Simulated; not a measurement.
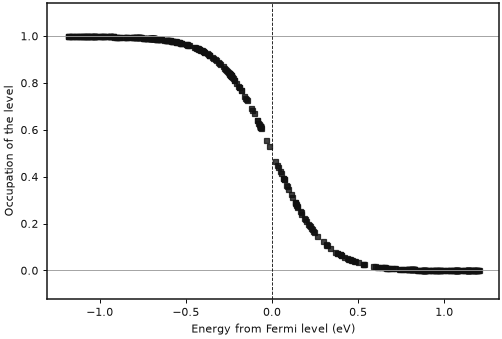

Occupations of the one-electron levels of the k mesh against their energy, from a run on Ti2Te2P, space group R-3m, 5 atoms in the cell, with the program.

Name the smearing function and its width.

Fermi-Dirac smearing with a width of 0.15 eV. The occupations stay between 0 and 1 and have long exponential tails; the slope at the Fermi level is 1/(4 × width).

The run behind this (5 atoms in its input) took 27 s on one thread of Arm Neoverse V2. The host was shared with other jobs. The program was a development build.
